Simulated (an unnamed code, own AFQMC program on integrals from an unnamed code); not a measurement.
# WB (quartet): quantum Monte Carlo beside coupled cluster at distance W1–B2 = 3.690 Å, def2-SVP, part 2 of 2

unnamed code, Gaussian basis, and an in-house AFQMC program on its integrals; all values are calculated; def2-SVP, frozen cores.

## (9) CCSDT(Q) on UHF

Contents of in.yaml:

```yaml
crystal:
  periodic: [false, false, false]
  atoms:
    - {symbol: W, position_ang: [0.000000, 0.000000, 0.000000]}
    - {symbol: B, position_ang: [0.000000, 0.000000, 3.690000]}
basis:
  gaussian: {orbitals: def2-SVP}
magnetization: {spin_polarized: true, initial_magnetization: 3}
correlation: {method: ccsdt_q, electrons: outside_noble_gas}
```

Started as:

```sh
$ dft run in.yaml --threads 1 --pin off --events-out ev --progress --plain --max-ram 1382MiB
```

The log of the run (excerpt; [...] marks lines left out):

```text
Functional definition: HF
  name "HF"
  cite "Fock, Z. Phys. 61, 126 (1930) doi:10.1007/BF01340294"
  parent pbe
[...]
813 factors; integrals over basis functions are off by at most 1.5e-7 eV
[...]
mean field -2471.25336897 eV, -90.8168862338 hartree, gradient 2.1e-6 eV, S^2 5.111122; 42 other end points of the search recorded, 0 dependent functions left out
determinant -2471.25336897 eV, -90.8168862338 hartree, with singles and doubles -2474.94296232 eV, -90.9524762885 hartree
determinant -2471.20525875 eV, -90.8151182161 hartree, with singles and doubles -2474.92418178 eV, -90.9517861165 hartree
determinant -2471.20292389 eV, -90.8150324113 hartree, with singles and doubles -2474.92023244 eV, -90.9516409808 hartree
determinant -2471.14480720 eV, -90.8128966624 hartree, with singles and doubles -2474.89633252 eV, -90.9507626751 hartree
[...]
determinant -2471.13477062 eV, -90.8125278249 hartree, with singles and doubles -2474.89027169 eV, -90.9505399436 hartree
determinant -2471.13304695 eV, -90.8124644814 hartree, with singles and doubles -2474.85190573 eV, -90.9491300207 hartree
determinant -2471.08525346 eV, -90.8107081027 hartree, with singles and doubles -2474.87322731 eV, -90.9499135742 hartree
determinant -2471.06030542 eV, -90.8097912795 hartree, with singles and doubles -2474.83618081 eV, -90.9485521406 hartree
5 core orbitals not correlated: weight in the atoms' cores, before any rotation towards them, 1.000 or more for the frozen orbitals, at most 0.000 for the correlated occupied ones
reference -2471.25336897 eV, -90.8168862338 hartree; 6, 3 occupied and 35, 38 virtual orbitals, 813 factors
second order -2.77630307 eV of doubles, -0.00000000 eV of singles
cycle   1  -3.31075353 eV  change   -5.3e-1 eV  update   8.4e-2
[...]
cycle 212  -3.79685393 eV  change    4.5e-8 eV  update   1.8e-7
perturbative correction -0.01101383 eV, -0.0004047510 hartree
Total energy: -2475.06123673 eV, -90.9568227931 hartree
```

Run time: 3.4 min. Hardware: 1 thread of Intel Xeon Platinum 8488C (Sapphire Rapids), shared host; peak memory 0.4 GiB.

From the report: ⟨S²⟩ of the determinant 5.111 (pure quartet: 3.75); correlation -3.8079 eV; T1 0.079; largest double amplitude 0.15. The determinant is far from a pure spin state, so its energy mixes those of several spin states (harmless only where they are near-degenerate, as at dissociation).

## (10) Phaseless AFQMC, CISD trial on UHF

It reads the integrals that the CCSD(T) run on this determinant wrote.

Started as:

```sh
$ afqmc ham --method phaseless --trial cisd --walkers 60 --populations 1 --least-time 40 --time-step 0.005 --steps-per-block 50 --equilibration-blocks 40 --max-blocks 300 --target-error 0.00072 --factor-cut 1e-05 --start spin_pure --seed 9727 --release-times 0.24,0.6,1.2,2,3,4.2 --release-step 0.04 --release-every 4 --taylor-order 6
```

The log of the run:

```text
orbitals 41  electrons 6 3  factors 308 of 461
reference energy -90.81688532 Eh
CCSD correlation -0.13638013 Eh in 30 cycles, weight of the determinant in the CISD state 0.8301
energy of the start -90.952519 Eh
 block  time / (1/Eh)  mean weight  energy / Eh
     1     0.250  0.9995  -90.951621
     2     0.500  1.0005  -90.952230
     3     0.750  1.0000  -90.952720
     4     1.000  1.0003  -90.953644
     5     1.250  1.0003  -90.953966
     6     1.500  1.0000  -90.955423
     7     1.750  0.9999  -90.955368
     8     2.000  0.9988  -90.953543
     9     2.250  1.0000  -90.955364
    10     2.500  1.0008  -90.956789
    11     2.750  0.9987  -90.956486
    16     4.000  0.9994  -90.961371
    21     5.250  1.0001  -90.957856
    26     6.500  0.9998  -90.960280
    31     7.750  1.0004  -90.956579
    36     9.000  1.0003  -90.961516
    41    10.250  0.9982  -90.959519
    46    11.500  0.9993  -90.958420
    51    12.750  0.9992  -90.954656
    56    14.000  0.9990  -90.965776
    61    15.250  0.9982  -90.955102
    66    16.500  0.9995  -90.957864
    71    17.750  0.9992  -90.957571
    76    19.000  0.9982  -90.966723
    81    20.250  0.9970  -90.955321
    86    21.500  1.0011  -90.960572
    91    22.750  1.0018  -90.952799
    96    24.000  0.9989  -90.952091
   101    25.250  1.0012  -90.956010
   106    26.500  0.9992  -90.954794
   111    27.750  0.9988  -90.951917
   116    29.000  1.0021  -90.957066
   121    30.250  1.0016  -90.956407
   126    31.500  0.9973  -90.956673
   131    32.750  0.9996  -90.960610
   136    34.000  1.0012  -90.955813
   141    35.250  1.0006  -90.953507
   146    36.500  1.0031  -90.955659
   151    37.750  0.9995  -90.957062
   156    39.000  1.0010  -90.957928
   161    40.250  0.9992  -90.954457
   166    41.500  1.0002  -90.954442
   171    42.750  1.0024  -90.952845
   176    44.000  1.0008  -90.955477
   181    45.250  1.0009  -90.955567
   186    46.500  0.9994  -90.958360
   191    47.750  0.9978  -90.957855
   196    49.000  1.0007  -90.956045
blocks merged  error / Eh  count
     1  0.000221  160
     2  0.000282  80
     4  0.000350  40
     8  0.000432  20
    16  0.000570  10
released: time / (1/Eh)  energy / Eh  error  mean overlap
  0.24  -90.957992  0.000581  1.0043
  0.60  -90.957870  0.000610  0.9982
  1.20  -90.957783  0.000490  1.0121
  2.00  -90.958564  0.000798  1.0227
  3.00  -90.958099  0.000907  1.0284
  4.20  -90.958141  0.001190  1.0204
energy -90.956798 +/- 0.000432 Eh
```

Hardware: 1 thread of Intel Xeon Platinum 8488C (Sapphire Rapids), shared host.

Energy -2475.0606 ± 0.0118 eV. Caveats: constraint bias not in the error. The error still grows with block length (0.0095 to 0.0155 eV), so the bar may be too small.

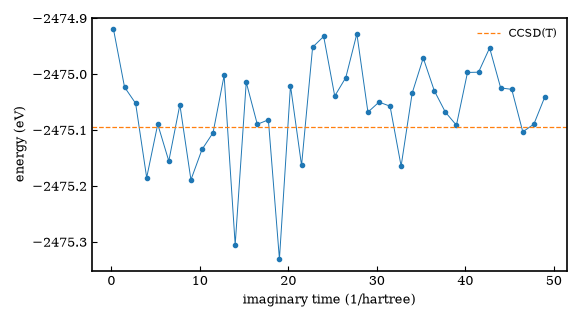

Block energies along the walk.

## (11) Phaseless AFQMC, single-determinant trial on UHF

It reads the integrals that the CCSD(T) run on this determinant wrote.

Started as:

```sh
$ afqmc ham --method phaseless --trial hf --walkers 120 --populations 1 --least-time 40 --time-step 0.005 --steps-per-block 20 --equilibration-blocks 160 --max-blocks 600 --target-error 0.00216 --factor-cut 1e-05 --start spin_pure --seed 5696 --taylor-order 6
```

The log of the run:

```text
orbitals 41  electrons 6 3  factors 308 of 461
reference energy -90.81688532 Eh
CCSD correlation -0.13638013 Eh in 30 cycles, weight of the determinant in the CISD state 0.8301
energy of the start -90.818841 Eh
 block  time / (1/Eh)  mean weight  energy / Eh
     1     0.100  1.0005  -90.838618
     2     0.200  1.0004  -90.856507
     3     0.300  0.9997  -90.869699
     4     0.400  1.0022  -90.884930
     5     0.500  1.0021  -90.890704
     6     0.600  0.9997  -90.897055
     7     0.700  1.0001  -90.901232
     8     0.800  1.0007  -90.908311
     9     0.900  1.0012  -90.915130
    10     1.000  1.0005  -90.916509
    15     1.500  0.9986  -90.933915
    29     2.900  0.9999  -90.948829
    43     4.300  0.9997  -90.968316
    57     5.700  1.0001  -90.957319
    71     7.100  1.0000  -90.937106
    85     8.500  1.0000  -90.936008
    99     9.900  0.9991  -90.938818
   113    11.300  1.0012  -90.948136
   127    12.700  1.0013  -90.956013
   141    14.100  0.9997  -90.957262
   155    15.500  0.9995  -90.984988
   169    16.900  1.0001  -90.934764
   183    18.300  0.9993  -90.943098
   197    19.700  0.9990  -90.926355
   211    21.100  1.0010  -90.942517
   225    22.500  0.9989  -90.933907
   239    23.900  0.9996  -90.927727
   253    25.300  1.0000  -90.955816
   267    26.700  0.9986  -90.952217
   281    28.100  0.9985  -90.937538
   295    29.500  1.0003  -90.947051
   309    30.900  0.9983  -90.953956
   323    32.300  0.9966  -90.926769
   337    33.700  1.0010  -90.930180
   351    35.100  1.0006  -90.946062
   365    36.500  1.0003  -90.939132
   379    37.900  1.0012  -90.961266
   393    39.300  1.0004  -90.951598
   407    40.700  0.9999  -90.933346
   421    42.100  0.9979  -90.941300
   435    43.500  1.0012  -90.921602
   449    44.900  1.0012  -90.935575
   463    46.300  1.0014  -90.952342
   477    47.700  0.9999  -90.942010
   491    49.100  1.0015  -90.943547
   505    50.500  0.9992  -90.931624
   519    51.900  1.0013  -90.953484
   533    53.300  1.0009  -90.946486
   547    54.700  0.9997  -90.929577
blocks merged  error / Eh  count
     1  0.000550  400
     2  0.000738  200
     4  0.000959  100
     8  0.001239  50
    16  0.001566  25
    32  0.001657  12
energy -90.943557 +/- 0.001566 Eh
```

Energy -2474.7003 ± 0.0426 eV. The run doesn't count as converged. Caveats: constraint bias not in the error; error not settled.

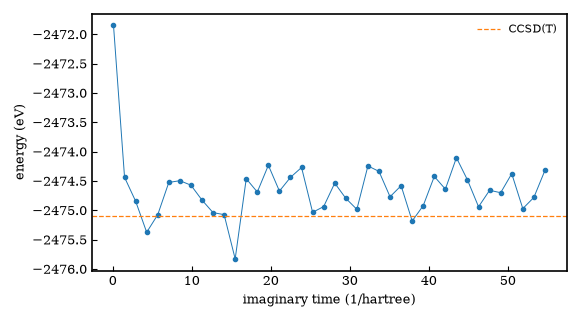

Block energies along the walk.

## (12) AFQMC on the ladder

On the UHF determinant, counted from CCSDT(Q) (a yardstick, not exact):

| level | energy (eV) | from CCSDT(Q) (kcal/mol) | statistical error (kcal/mol) |
| --- | --- | --- | --- |
| HF | -2471.2533 | +87.81 |  |
| MP2 | -2474.0296 | +23.79 |  |
| CCSD | -2474.9644 | +2.23 |  |
| CCSD(T) | -2475.0940 | -0.76 |  |
| CCSDT(Q) | -2475.0612 | 0.00 |  |
| Phaseless AFQMC, CISD trial, step 0.005, 60 walkers | -2475.0606 | +0.02 | 0.27 |

The functionals' totals stand on their own zeros and serve differences with other points: PBE -2490.918 eV; r2SCAN -2491.757 eV; PBE0 -2489.927 eV; B3LYP -2492.074 eV; wB97M-V -2488.566 eV; B2PLYP -2484.897 eV.

## (13) What came out

The summary covers parts 1 to 2.

| quantity | value |
| --- | --- |
| CCSD(T) on UHF from CCSDT(Q) | -0.76 kcal/mol |
| Phaseless AFQMC, CISD trial on UHF from CCSDT(Q) | +0.02 ± 0.27 kcal/mol |

What this shows: On UHF the phaseless walk with the CISD trial lies +0.02 kcal/mol from CCSDT(Q), within three error bars. Error bars are statistical and leave out the constraint, the time step and what remains of the start. W carries a core potential, and spin-orbit coupling is left out.
